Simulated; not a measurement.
# GeH (quartet): inputs that go wrong at distance Ge1–H2 = 1.382 Å

2 inputs are run for GeH (quartet) as typed; the log has to tell whether the result can be used and what must change.

Program: an electronic-structure code, Gaussian basis. Level of theory: the settings change from run to run. These are calculated values, not measurements.

### 1 The geometry

The geometry derives from a PBE0/def2-TZVP stationary point (not a proven minimum). One bond is set to the value named and the two fragments are kept rigid. No spin-orbit coupling is included. The filled d shell of Ge counts as core when cores are frozen.

2 atoms, charge 0, spin multiplicity 4.

Atoms are counted from 1 here; the program's logs count them from 0.

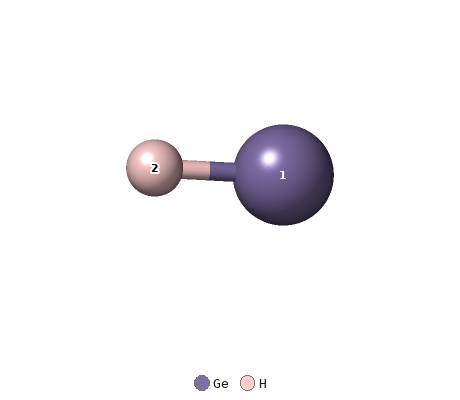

The structure; germanium purple, hydrogen pink; atoms are numbered from 1 in the order of the file.

As a file:

| atom | x (Å) | y (Å) | z (Å) |
| --- | --- | --- | --- |
| Ge1 | 0.0000 | 0.0000 | 0.0000 |
| H2 | 0.0000 | 0.0000 | 1.3820 |

### 2 Try 1

File in.yaml:

```yaml
crystal:
  periodic: [false, false, false]
  atoms:
    - {symbol: Ge, position_ang: [0.000000, 0.000000, 0.000000]}
    - {symbol: H, position_ang: [0.000000, 0.000000, 1.382000]}
basis:
  gaussian: {orbitals: cc-pVTZ-DK, point_charges: [{charge: -1.00, position_ang: [4.474, 0.839, 0.269]}]}
magnetization: {spin_polarized: false, initial_magnetization: 3}
correlation: {method: ccsd_t, frozen_orbitals: {Ge: 20}}
output: {forces: true}
```

Started as:

```bash
$ dft run in.yaml --threads 1 --pin off --events-out ev --progress --plain --max-ram 2393MiB
```

Standard output:

```text
Functional definition: HF
  name "HF"
  cite "Fock, Z. Phys. 61, 126 (1930) doi:10.1007/BF01340294"
  parent pbe
  exchange = exact_x
  correlation = 0
Error: "frozen_orbitals" has no count for H
```

Wall time 0.06 s (1 thread of AMD EPYC 9R14, shared host).

**Diagnosis.** The run was refused. The frozen-orbital counts are incomplete or too large. Cure: leave frozen_orbitals out, or give each element a count that its core has.

### 3 Try 2

File in.yaml:

```yaml
crystal:
  periodic: [false, false, false]
  atoms:
    - {symbol: Ge, position_ang: [0.000000, 0.000000, 0.000000]}
    - {symbol: H, position_ang: [0.000000, 0.000000, 2.611565]}
basis:
  gaussian: {orbitals: cc-pVTZ-DK, point_charges: [{charge: -0.50, position_ang: [4.702, -0.441, 0.507]}]}
magnetization: {spin_polarized: false, initial_magnetization: 3}
correlation: {method: ccsdt_q, electrons: outside_noble_gas}
```

Launched as before.

Standard output:

```text
Functional definition: HF
  name "HF"
  cite "Fock, Z. Phys. 61, 126 (1930) doi:10.1007/BF01340294"
  parent pbe
  exchange = exact_x
  correlation = 0
568 factors; integrals over basis functions are off by at most 2.0e-7 eV
mean field evaluation 1: about -57076.4989 eV, gradient 6.3e0 eV
mean field evaluation 2: about -57076.5014 eV, gradient 6.3e0 eV
mean field evaluation 4: about -57077.5463 eV, gradient 8.0e-1 eV
mean field evaluation 8: about -57077.5489 eV, gradient 6.4e-4 eV
mean field evaluation 16: about -57077.3083 eV, gradient 1.7e0 eV
mean field evaluation 32: about -57077.1971 eV, gradient 7.8e-1 eV
mean field evaluation 64: about -57077.0954 eV, gradient 4.1e-4 eV
mean field evaluation 96: about -57076.9909 eV, gradient 1.5e-1 eV
mean field -57077.54888711 eV, -2097.5612330492 hartree, gradient 8.4e-6 eV, S^2 3.750000; 10 other end points of the search recorded, 0 dependent functions left out
mean field evaluation 128: about -57077.5608 eV, gradient 1.1e0 eV
mean field evaluation 160: about -57077.2938 eV, gradient 4.4e0 eV
determinant -57077.54888711 eV, -2097.5612330492 hartree, with singles and doubles -57079.48585382 eV, -2097.6324152628 hartree
determinant -57077.09541143 eV, -2097.5445681251 hartree, with singles and doubles -57079.02169111 eV, -2097.6153575979 hartree
determinant -57076.99106719 eV, -2097.5407335451 hartree, with singles and doubles -57078.92412438 eV, -2097.6117720866 hartree
determinant -57077.54888711 eV, -2097.5612330492 hartree, with singles and doubles -57079.46278892 eV, -2097.6315676433 hartree
determinant -57077.09541143 eV, -2097.5445681251 hartree, with singles and doubles -57078.99492601 eV, -2097.6143739986 hartree
14 core orbitals not correlated: weight in the atoms' cores, before any rotation towards them, 1.000 or more for the frozen orbitals, at most 0.000 for the correlated occupied ones
reference -57077.54888711 eV, -2097.5612330492 hartree; 4, 1 occupied and 39, 42 virtual orbitals, 568 factors
second order -1.45397144 eV of doubles, -0.05636224 eV of singles
cycle   1  -1.79926095 eV  change   -2.9e-1 eV  update   5.1e-2
cycle   2  -1.97540944 eV  change   -1.8e-1 eV  update   2.2e-2
cycle   3  -1.97976933 eV  change   -4.4e-3 eV  update   6.3e-3
cycle   4  -1.98348124 eV  change   -3.7e-3 eV  update   3.9e-3
cycle   5  -1.98407900 eV  change   -6.0e-4 eV  update   2.5e-3
cycle   6  -1.98379083 eV  change    2.9e-4 eV  update   1.3e-3
cycle   7  -1.98477903 eV  change   -9.9e-4 eV  update   5.3e-4
cycle   8  -1.98501230 eV  change   -2.3e-4 eV  update   2.4e-4
cycle   9  -1.98483580 eV  change    1.8e-4 eV  update   1.4e-4
cycle  10  -1.98491186 eV  change   -7.6e-5 eV  update   7.3e-5
cycle  11  -1.98491820 eV  change   -6.3e-6 eV  update   4.7e-5
cycle  12  -1.98491670 eV  change    1.5e-6 eV  update   3.4e-5
cycle  13  -1.98490097 eV  change    1.6e-5 eV  update   2.9e-5
cycle  14  -1.98489361 eV  change    7.4e-6 eV  update   2.3e-5
cycle  15  -1.98490191 eV  change   -8.3e-6 eV  update   1.8e-5
cycle  16  -1.98490729 eV  change   -5.4e-6 eV  update   7.6e-6
cycle  17  -1.98490646 eV  change    8.3e-7 eV  update   3.0e-6
cycle  18  -1.98490538 eV  change    1.1e-6 eV  update   1.6e-6
cycle  19  -1.98490471 eV  change    6.6e-7 eV  update   1.2e-6
cycle  20  -1.98490472 eV  change   -1.1e-8 eV  update   6.9e-7
cycle  21  -1.98490482 eV  change   -1.0e-7 eV  update   2.3e-7
perturbative correction -0.00125184 eV, -0.0000460043 hartree
Total energy: -57079.53504378 eV, -2097.6342229603 hartree
Relativity: scalar
```

Wall time 9 s (1 thread of AMD EPYC 9R14, shared host).

Diagnosis: The run converged, which proves nothing about the input. The coordinates are scaled by the bohr-ångström factor. The shortest distance is 2.61 Å, against 1.38 Å in the geometry of step 1. Its energy belongs to another geometry. Cure: restore the coordinates in ångström.

### 4 How the runs ended

| try | level | ended | cause | time |
| --- | --- | --- | --- | --- |
| 1 | CCSD(T) on ROHF/cc-pVTZ-DK | refused | the frozen-orbital counts are incomplete or too large | 0.06 s |
| 2 | CCSDT(Q) on ROHF/cc-pVTZ-DK | converged | the coordinates are scaled by the bohr-ångström factor | 9 s |

1 refused, 1 converged. The input that converges on a wrong geometry or spin is the dangerous one: no error points at it, so geometry and ⟨S²⟩ have to be checked.
